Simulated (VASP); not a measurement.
# LiNbO3: structure and properties in VASP

How well does LDA reproduce what experiment finds for LiNbO3? The cell is relaxed first, and properties follow on it. The steps: relaxing cell and atoms (LDA), second relaxation, single point with fields (LDA), bands along the symmetry lines (LDA), total and projected DOS (LDA), optical spectrum (LDA), band structure (LDA + SOC) and bands along the symmetry lines (TB-mBJ). The start is a cell from a database of measured crystal structures.

Program: VASP 6.6.1. Level of theory: LDA; plane waves and PAW (Li_sv, Nb_sv, O), in the first sound run; inputs show where later runs differ. Results are calculated unless marked as measured.

**What experiment says.**

For LiNbO3, ferroelectric R3c (earlier Czochralski-grown crystal), “Crystallographic and optical study of LiNb1 − xTaxO3” (2017, pmc:5642313) quotes earlier work: lattice constant a (a, hexagonal setting) 5.14829 ± 2e-05 Å [literature value from Abrahams et al.]; lattice constant c (c, hexagonal setting) 13.8631 ± 0.0004 Å [literature value from Abrahams et al.].

## (1) The structure

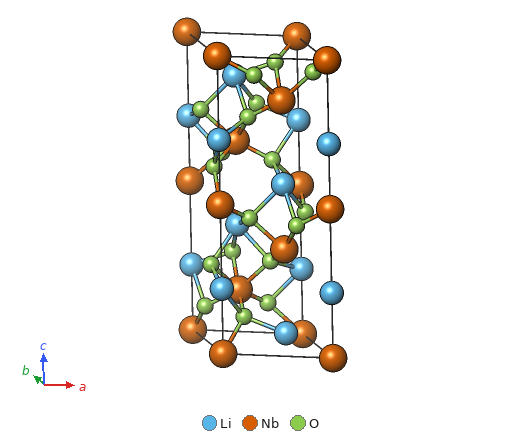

Start, viewed slightly off an axis; lithium blue, niobium orange, oxygen green. This picture shows the conventional cell, with its axes. Bonds to atoms that aren't drawn are left out. Some periodic images of atoms are drawn too.

As a file:

```xyz
10
Lattice="2.5758 1.4871 4.6230 -2.5758 1.4871 4.6230 0.0000 -2.9743 4.6230" Properties=species:S:1:pos:R:3 pbc="T T T"
Li    0.0000    0.0000    3.9041
Li    0.0000    0.0000   10.8386
Nb    0.0000    0.0000    0.0008
Nb    0.0000    0.0000    6.9353
O    -0.6338   -1.4403    5.5026
O     1.5642    0.1713    5.5026
O    -0.9305    1.2690    5.5026
O    -1.6453   -0.2181    7.8141
O     0.6338    1.5340    7.8141
O     1.0116   -1.3159    7.8141
```

## (2) Relaxing cell and atoms (LDA)

Properties are meant for the cell that this level of theory prefers, so cell and atoms are relaxed first (ISIF = 3) until forces and stress are small; EDIFFG sets the threshold. LDA, the lowest rung, knows the local density alone.

Contents of INCAR:

```
SYSTEM = LiNbO3
PREC = Accurate
ENCUT = 650
EDIFF = 1E-06
NELM = 100
ISMEAR = 0
SIGMA = 0.05
LREAL = .FALSE.
ALGO = Normal
GGA = CA
NBANDS = 44
LASPH = .TRUE.
LORBIT = 11
LWAVE = .FALSE.
LCHARG = .FALSE.
KPAR = 8
IBRION = 2
NSW = 60
ISIF = 3
EDIFFG = -0.01
```

Contents of POSCAR:

```
LiNbO3
1.0
    2.5758000000      1.4871388234      4.6230000000
   -2.5758000000      1.4871388234      4.6230000000
    0.0000000000     -2.9742776468      4.6230000000
Li Nb O
2 2 6
Direct
    0.2815000000      0.2815000000      0.2815000000
    0.7815000000      0.7815000000      0.7815000000
    0.0000550000      0.0000550000      0.0000550000
    0.5000550000      0.5000550000      0.5000550000
    0.1123100000      0.3583600000      0.7195900000
    0.7195900000      0.1123100000      0.3583600000
    0.3583600000      0.7195900000      0.1123100000
    0.2195900000      0.8583600000      0.6123100000
    0.8583600000      0.6123100000      0.2195900000
    0.6123100000      0.2195900000      0.8583600000
```

Contents of KPOINTS:

```
Automatic mesh
0
Gamma
5 5 5
0 0 0
```

PAW data sets: Li_sv, Nb_sv and O (LDA family, release 64).

Launch:

```console
mpirun -np 8 vasp_std
```

The log of the run:

```text
[banner, memory and clock lines left out]
running    8 mpi-ranks, on    1 nodes
 distrk:  each k-point on    1 cores,    8 groups
 distr:  one band on    1 cores,    1 groups

 POSCAR found type information on POSCAR LiNbO
 POSCAR found :  3 types and      10 ions
|                                                                             |
|           W    W    AA    RRRRR   N    N  II  N    N   GGGG   !!!           |
|           W    W   A  A   R    R  NN   N  II  NN   N  G    G  !!!           |
|           W    W  A    A  R    R  N N  N  II  N N  N  G       !!!           |
|           W WW W  AAAAAA  RRRRR   N  N N  II  N  N N  G  GGG   !            |
|           WW  WW  A    A  R   R   N   NN  II  N   NN  G    G                |
|           W    W  A    A  R    R  N    N  II  N    N   GGGG   !!!           |
|                                                                             |
|     For optimal performance we recommend to set                             |
|       NCORE = 2 up to number-of-cores-per-socket                            |
|     NCORE specifies how many cores store one orbital (NPAR=cpu/NCORE).      |
|     This setting can greatly improve the performance of VASP for DFT.       |
|     The default, NCORE=1 might be grossly inefficient on modern             |
|     multi-core architectures or massively parallel machines. Do your        |
|     Unfortunately you need to use the default for GW and RPA                |
|     calculations (for HF NCORE is supported but not extensively tested      |
|     yet).                                                                   |
|                                                                             |

 LDA part: xc-table for (Slater(with rela. corr.)+CA(PZ))
 , standard interpolation
 POSCAR, INCAR and KPOINTS ok, starting setup
 FFT: planning ... GRIDC
 FFT: planning ... GRID_SOFT
 FFT: planning ... GRID
 WAVECAR not read
 entering main loop
       N       E                     dE             d eps       ncg     rms          rms(c)
DAV:   1     0.898344938810E+03    0.89834E+03   -0.40544E+04  1672   0.192E+03
DAV:   2    -0.134497081656E+02   -0.91179E+03   -0.88026E+03  2104   0.643E+02
DAV:   3    -0.994131694972E+02   -0.85963E+02   -0.85273E+02  2776   0.184E+02
DAV:   4    -0.104793630993E+03   -0.53805E+01   -0.53653E+01  3088   0.364E+01
DAV:   5    -0.105180119313E+03   -0.38649E+00   -0.38629E+00  2544   0.806E+00    0.269E+01
DAV:   6    -0.879084771974E+02    0.17272E+02   -0.80645E+01  2488   0.556E+01    0.957E+00
DAV:   7    -0.876545409303E+02    0.25394E+00   -0.83999E+00  2888   0.179E+01    0.546E+00
DAV:   8    -0.875534420942E+02    0.10110E+00   -0.74986E-01  2656   0.606E+00    0.157E+00
DAV:   9    -0.875518624818E+02    0.15796E-02   -0.11200E-01  2744   0.261E+00    0.944E-01
DAV:  10    -0.875513419881E+02    0.52049E-03   -0.22465E-02  2584   0.117E+00    0.102E-01
DAV:  11    -0.875513057257E+02    0.36262E-04   -0.16422E-03  2720   0.268E-01    0.452E-02
DAV:  12    -0.875513158507E+02   -0.10125E-04   -0.20603E-04  2784   0.129E-01    0.167E-02
DAV:  13    -0.875513178132E+02   -0.19626E-05   -0.20726E-05  2772   0.255E-02    0.110E-02
DAV:  14    -0.875513177120E+02    0.10121E-06   -0.39163E-06  1552   0.138E-02
   1 F= -.87551318E+02 E0= -.87551318E+02  d E =-.875513E+02
 curvature:   0.00 expect dE= 0.000E+00 dE for cont linesearch  0.000E+00
 trial: gam= 0.00000 g(F)=  0.743E-02 g(S)=  0.224E+00 ort = 0.000E+00 (trialstep = 0.100E+01)
 search vector abs. value=  0.232E+00
 bond charge predicted
       N       E                     dE             d eps       ncg     rms          rms(c)
DAV:   1    -0.888124735089E+02   -0.12612E+01   -0.44665E+01  2236   0.554E+01    0.960E+00
DAV:   2    -0.878009760893E+02    0.10115E+01   -0.49867E+00  2356   0.143E+01    0.368E+00
DAV:   3    -0.875405478934E+02    0.26043E+00   -0.60627E-01  2624   0.722E+00    0.157E+00
DAV:   4    -0.875369657390E+02    0.35822E-02   -0.25732E-01  2960   0.208E+00    0.964E-01
DAV:   5    -0.875453527776E+02   -0.83870E-02   -0.22116E-02  2824   0.730E-01    0.642E-01
DAV:   6    -0.875531514690E+02   -0.77987E-02   -0.33468E-02  3224   0.700E-01    0.112E-01
DAV:   7    -0.875530353852E+02    0.11608E-03   -0.17112E-03  2456   0.248E-01    0.801E-02
DAV:   8    -0.875531029467E+02   -0.67562E-04   -0.32691E-04  3032   0.107E-01    0.391E-02
DAV:   9    -0.875530871988E+02    0.15748E-04   -0.28102E-05  2952   0.331E-02    0.143E-02
DAV:  10    -0.875530870239E+02    0.17494E-06   -0.64089E-06  2032   0.133E-02
   2 F= -.87553087E+02 E0= -.87553087E+02  d E =-.176931E-02
[... from here on, the cycles between the ionic steps are left out ...]
   3 F= -.87611535E+02 E0= -.87611535E+02  d E =-.602171E-01
   4 F= -.87638013E+02 E0= -.87638013E+02  d E =-.264786E-01
   5 F= -.87638060E+02 E0= -.87638060E+02  d E =-.265253E-01
   6 F= -.87643259E+02 E0= -.87643259E+02  d E =-.519914E-02
   7 F= -.87645983E+02 E0= -.87645983E+02  d E =-.792301E-02
   8 F= -.87648455E+02 E0= -.87648455E+02  d E =-.247189E-02
   9 F= -.87650835E+02 E0= -.87650835E+02  d E =-.485235E-02
  10 F= -.87650928E+02 E0= -.87650928E+02  d E =-.494526E-02
  11 F= -.87651296E+02 E0= -.87651296E+02  d E =-.367716E-03
  12 F= -.87651897E+02 E0= -.87651897E+02  d E =-.968260E-03
  13 F= -.87651931E+02 E0= -.87651931E+02  d E =-.100298E-02
  14 F= -.87651982E+02 E0= -.87651982E+02  d E =-.503115E-04
  15 F= -.87651985E+02 E0= -.87651985E+02  d E =-.537980E-04
 curvature:  -0.41 expect dE=-0.321E-04 dE for cont linesearch -0.147E-07
 trial: gam= 0.54800 g(F)=  0.522E-04 g(S)=  0.262E-04 ort =-0.241E-05 (trialstep = 0.583E+00)
 search vector abs. value=  0.124E-03
 bond charge predicted
       N       E                     dE             d eps       ncg     rms          rms(c)
DAV:   1    -0.876519914209E+02   -0.63264E-05   -0.74815E-03  1936   0.631E-01    0.319E-02
DAV:   2    -0.876520223956E+02   -0.30975E-04   -0.43485E-04  2072   0.151E-01    0.193E-02
DAV:   3    -0.876520186916E+02    0.37040E-05   -0.16522E-05  2808   0.317E-02    0.791E-03
DAV:   4    -0.876520178955E+02    0.79608E-06   -0.17496E-06  1512   0.112E-02
  16 F= -.87652018E+02 E0= -.87652018E+02  d E =-.327069E-04
 trial-energy change:   -0.000033  1 .order   -0.000033   -0.000045   -0.000021
 step:   1.0801(harm=  1.0801)  dis= 0.00111  next Energy=   -87.652027 (dE=-0.416E-04)
 reached required accuracy - stopping structural energy minimisation
```

Wall time 5.6 min (8 MPI ranks of Intel Xeon Platinum 8259CL at 2.50GHz (Skylake/Cascade Lake), shared host); peak memory 2.9 GiB.

The logs omit lines about the potential files and the build; timing stands in the text.

Parts of OUTCAR (step 2):

```text
ion  position               nearest neighbor table
   1  0.282  0.282  0.282-   9 2.07  10 2.07   8 2.07   6 2.24   7 2.24   5 2.24
   2  0.782  0.782  0.782-   5 2.07   6 2.07   7 2.07  10 2.24   8 2.24   9 2.24
   3  0.000  0.000  0.000-   7 1.88   6 1.88   5 1.88  10 2.13   8 2.13   9 2.13
   4  0.500  0.500  0.500-   8 1.88  10 1.88   9 1.88   6 2.13   7 2.13   5 2.13
   5  0.112  0.358  0.720-   3 1.88   2 2.07   4 2.13   1 2.24
   6  0.720  0.112  0.358-   3 1.88   2 2.07   4 2.13   1 2.24
   7  0.358  0.720  0.112-   3 1.88   2 2.07   4 2.13   1 2.24
   8  0.220  0.858  0.612-   4 1.88   1 2.07   3 2.13   2 2.24
   9  0.858  0.612  0.220-   4 1.88   1 2.07   3 2.13   2 2.24
  10  0.612  0.220  0.858-   4 1.88   1 2.07   3 2.13   2 2.24

  LATTYP: Found a trigonal (rhomboedric) cell.
 ALAT       =     5.4971316630
 COS(alpha) =     0.5608812359

 Subroutine GETGRP returns: Found  6 space group operations
 (whereof  3 operations were pure point group operations)

The static configuration has the point symmetry C_3 .
 The point group associated with its full space group is C_3v.

 Found     19 irreducible k-points:

   k-points           NKPTS =     19   k-points in BZ     NKDIM =     19   number of bands    NBANDS=     44

   dimension x,y,z NGX =    48 NGY =   48 NGZ =   48
   dimension x,y,z NGXF=    96 NGYF=   96 NGZF=   96

   ENCUT  =  650.0 eV  47.77 Ry    6.91 a.u.  11.43 11.43 11.43*2*pi/ulx,y,z

   NELECT =      68.0000    total number of electrons

 k-points in reciprocal lattice and weights: Automatic mesh
   0.00000000  0.00000000  0.00000000       0.008
   0.20000000  0.00000000  0.00000000       0.048
   0.40000000  0.00000000  0.00000000       0.048
   0.20000000  0.20000000  0.00000000       0.048
   0.40000000  0.20000000  0.00000000       0.096
  -0.40000000  0.20000000 -0.00000000       0.096
  -0.20000000  0.20000000  0.00000000       0.048
   0.40000000  0.40000000  0.00000000       0.048
  -0.40000000  0.40000000  0.00000000       0.048
[...]
0.40000000  0.40000000  0.40000000       0.016
  -0.40000000  0.40000000  0.40000000       0.048

 average (electrostatic) potential at core
       1 -60.2944       2 -60.2944       3 -83.8887       4 -83.8887       5 -70.3819
       6 -70.3819       7 -70.3819       8 -70.3819       9 -70.3819      10 -70.3819

 E-fermi :   4.0451

 k-point     1 :       0.0000    0.0000    0.0000
  band No.  band energies     occupation
    ...
     30       3.1152      2.00000
     31       3.1267      2.00000
     32       3.2401      2.00000
     33       3.7223      2.00000
     34       3.7223      2.00000
     35       7.2052      0.00000
     36       7.2052      0.00000
     37       7.6304      0.00000
     38       8.9078      0.00000
     39       8.9078      0.00000
    ...

 k-point     2 :       0.2000    0.0000    0.0000
  band No.  band energies     occupation
    ...
     30       3.1818      2.00000
     31       3.3294      2.00000
     32       3.3500      2.00000
     33       3.5286      2.00000
     34       3.6540      2.00000
     35       7.3054      0.00000
     36       7.3269      0.00000
     37       7.7563      0.00000
     38       8.8798      0.00000
     39       9.0910      0.00000
    ...

 k-point     3 :       0.4000    0.0000    0.0000
  band No.  band energies     occupation
    ...
     30       3.2885      2.00000
     31       3.3327      2.00000
     32       3.4244      2.00000
     33       3.5425      2.00000
     34       3.6349      2.00000
     35       7.4970      0.00000
     36       7.7028      0.00000
     37       8.3041      0.00000
     38       8.4615      0.00000
     39       8.8796      0.00000
    ...

  Total       -0.0294471     -0.0294471     -0.0233378      0.0000000     -0.0000000     -0.0000000
  in kB       -0.4660883     -0.4660883     -0.3693909      0.0000000     -0.0000000     -0.0000000
  external PRESSURE =      -0.4338558 kB  Pullay stress =       0.0000000 kB

  energy-cutoff  :      650.00
  volume of cell :      101.22
      direct lattice vectors                 reciprocal lattice vectors
     2.531854450  1.461766848  4.558448640     0.197483706  0.114017271  0.073124293
    -2.531854450  1.461766848  4.558448640    -0.197483706  0.114017271  0.073124293
     0.000000000 -2.923533697  4.558448640     0.000000000 -0.228034542  0.073124293

 POSITION                                       TOTAL-FORCE (eV/Angst)
 -----------------------------------------------------------------------------------
      0.00000      0.00000      3.85261         0.000000      0.000000      0.008040
      0.00000      0.00000     10.69028         0.000000      0.000000      0.008040
      0.00000      0.00000     13.65096         0.000000     -0.000000      0.004760
      0.00000      0.00000      6.81328         0.000000     -0.000000      0.004760
     -0.66124     -1.40753      5.43312         0.000401     -0.000600     -0.004267
      1.54958      0.13112      5.43312         0.000319      0.000647     -0.004267
     -0.88834      1.27641      5.43312        -0.000720     -0.000047     -0.004267
     -1.64351     -0.18535      7.71234         0.000720     -0.000047     -0.004267
      0.66124      1.51600      7.71234        -0.000401     -0.000600     -0.004267
      0.98228     -1.33065      7.71234        -0.000319      0.000647     -0.004267
 -----------------------------------------------------------------------------------
    total drift:                                0.000000      0.000000      0.001348

  FREE ENERGIE OF THE ION-ELECTRON SYSTEM (eV)
  ---------------------------------------------------
  free  energy   TOTEN  =       -87.6520178955 eV

  energy  without entropy=      -87.6520178955  energy(sigma->0) =      -87.65201790

 reached required accuracy - stopping structural energy minimisation

 total charge
# of ion       s       p       d       tot
------------------------------------------
    1        2.018   0.075   0.000   2.093
    2        2.018   0.075   0.000   2.093
    3        2.226   6.158   2.125  10.510
    4        2.226   6.158   2.125  10.510
    5        1.556   3.507   0.000   5.063
    6        1.556   3.507   0.000   5.063
    7        1.556   3.507   0.000   5.063
    8        1.556   3.507   0.000   5.063
    9        1.556   3.507   0.000   5.063
   10        1.556   3.507   0.000   5.063
--------------------------------------------------
tot         17.827  33.506   4.251  55.584

[... 3 further parts left out ...]
```

CONTCAR:

```
LiNbO3
   1.00000000000000
     2.5318544502880762    1.4617668484430482    4.5584486398667901
    -2.5318544502880762    1.4617668484430482    4.5584486398667901
     0.0000000000000000   -2.9235336968860963    4.5584486398667901
  Li              Nb              O
     2     2     6
Direct
     0.2817193125510644    0.2817193125510644    0.2817193125510644
     0.7817193125510643    0.7817193125510643    0.7817193125510643
     0.9982165084528763    0.9982165084528763    0.9982165084528763
     0.4982165084528760    0.4982165084528760    0.4982165084528760
     0.1062264687882704    0.3673936902003206    0.7182590200074679
     0.7182590200074678    0.1062264687882703    0.3673936902003206
     0.3673936902003206    0.7182590200074680    0.1062264687882702
     0.2182590200074681    0.8673936902003208    0.6062264687882702
     0.8673936902003205    0.6062264687882705    0.2182590200074680
     0.6062264687882704    0.2182590200074678    0.8673936902003210
```

The gap is read on the k-mesh alone, so it is an upper bound where the band edges lie off the mesh. The run keeps the 6 symmetry operations of its start, so it cannot find a distortion of lower symmetry.

Step by step:

| step | energy less that of the first step (eV) | largest force (eV/Å) | pressure (GPa) | volume (Å³) |
| --- | --- | --- | --- | --- |
| 1 | 0.0000 | 0.2325 | -5.94 | 106.25 |
| 2 | -0.0018 | 0.7325 | 7.06 | 100.31 |
| 3 | -0.0602 | 0.4237 | 0.24 | 103.20 |
| 4 | -0.0867 | 0.1506 | 0.18 | 102.13 |
| 5 | -0.0867 | 0.1529 | 0.19 | 102.08 |
| 6 | -0.0919 | 0.1031 | -0.44 | 102.16 |
| 7 | -0.0947 | 0.0695 | -1.41 | 102.27 |
| 8 | -0.0971 | 0.0430 | -1.06 | 102.03 |
| 9 | -0.0995 | 0.0384 | -0.31 | 101.57 |
| 10 | -0.0996 | 0.0555 | -0.11 | 101.45 |
| 11 | -0.1000 | 0.0452 | -0.07 | 101.39 |
| 12 | -0.1006 | 0.0156 | 0.07 | 101.21 |
| 13 | -0.1006 | 0.0133 | 0.12 | 101.16 |
| 14 | -0.1007 | 0.0143 | -0.01 | 101.21 |
| 15 | -0.1007 | 0.0148 | -0.06 | 101.23 |
| 16 | -0.1007 | 0.0080 | -0.04 | 101.22 |

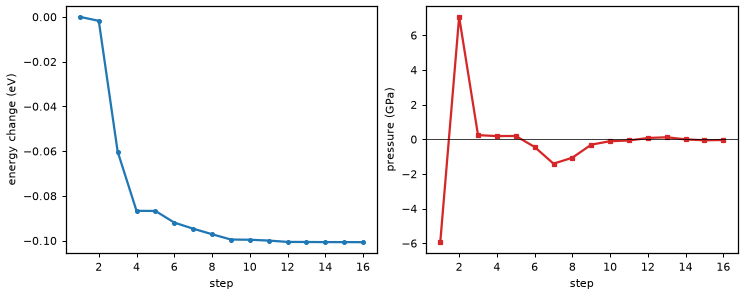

Energy and pressure along the relaxation.

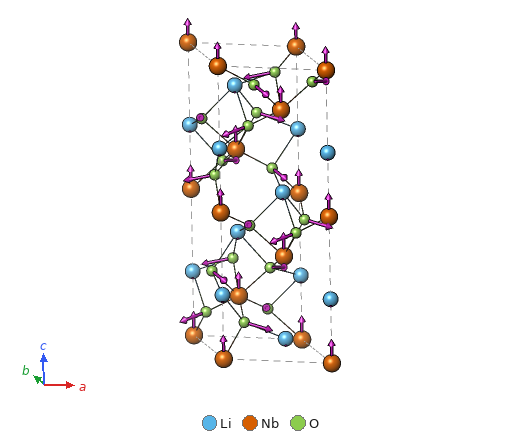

Displacements in the relaxation, exaggerated, measured against the changing cell; the longest in the cell stands for 0.04 Å. Bonds to atoms that aren't drawn are left out. Some periodic images of atoms are drawn too.

| conventional cell, symmetrised | before | after | change |
| --- | --- | --- | --- |
| a (Å) | 5.152 | 5.064 | -1.7 % |
| b (Å) | 5.152 | 5.064 | -1.7 % |
| c (Å) | 13.869 | 13.675 | -1.4 % |
| volume (Å³/atom) | 10.63 | 10.12 | -4.7 % |

The atoms that moved most (Å, as changes of fractional coordinates times the final cell):

| atom | dx | dy | dz | length |
| --- | --- | --- | --- | --- |
| O10 | -0.012 | -0.037 | 0.007 | 0.040 |
| O6 | 0.012 | -0.037 | 0.007 | 0.040 |
| O8 | -0.026 | 0.029 | 0.007 | 0.040 |
| O7 | 0.026 | 0.029 | 0.007 | 0.040 |
| O9 | 0.038 | 0.008 | 0.007 | 0.040 |
| O5 | -0.038 | 0.008 | 0.007 | 0.040 |
| Nb4 | 0.000 | 0.000 | -0.025 | 0.025 |
| Nb3 | 0.000 | 0.000 | -0.025 | 0.025 |

The relaxed structure:

```xyz
10
Lattice="2.5319 1.4618 4.5584 -2.5319 1.4618 4.5584 0.0000 -2.9235 4.5584" Properties=species:S:1:pos:R:3 pbc="T T T"
Li    0.0000    0.0000    3.8526
Li    0.0000    0.0000   10.6903
Nb    0.0000    0.0000   -0.0244
Nb    0.0000    0.0000    6.8133
O    -0.6612   -1.4075    5.4331
O     1.5496    0.1311    5.4331
O    -0.8883    1.2764    5.4331
O    -1.6435   -0.1854    7.7123
O     0.6612    1.5160    7.7123
O     0.9823   -1.3306    7.7123
```

This step gave:

| Item | Value |
| --- | --- |
| electrons | 68 |
| bands | 44 |
| irreducible k-points | 19 |
| symmetry operations | 6 |
| free energy (TOTEN) | -87.6520 eV |
| Fermi energy | 4.045 eV |
| pressure | -0.04339 GPa |
| metallic | no |
| valence top at k | 0.2, 0.2, 0.2 |
| conduction bottom at k | -0.4, 0.4, 0 |
| least direct gap at k | 0, 0, 0 |
| SCF cycles over all ionic steps | 113 |
| gap on the k-mesh | 3.459 eV |
| least direct gap on the k-mesh | 3.483 eV |

It ends with a largest force of 0.008 eV/Å and a pressure of -0.04 GPa. The volume lies -4.7 % from that of the database's start, which holds the thermal and zero-point expansion of its experiment. LDA is known to overbind.

(Continued in part 2 of 5.)

[Lines on the potential files, build, host, timing and source positions are cut from VASP's logs without a mark.]

[Logs are printed without paths, hosts, clocks, repeated set-up lines and the standing remarks that a program may print on its own settings, such as how far it seeks lower states.]

[Hosts, paths, dates, database ids (printed as entryN), source tags and the programs' standing remarks are cut or masked in the printed files.]

[A measured line is paired with the nearest computed mode of its activity, which favours agreement.]

[In band tables of VASP the shares of atoms and orbitals are scaled to a sum of 1 inside the atoms' spheres.]
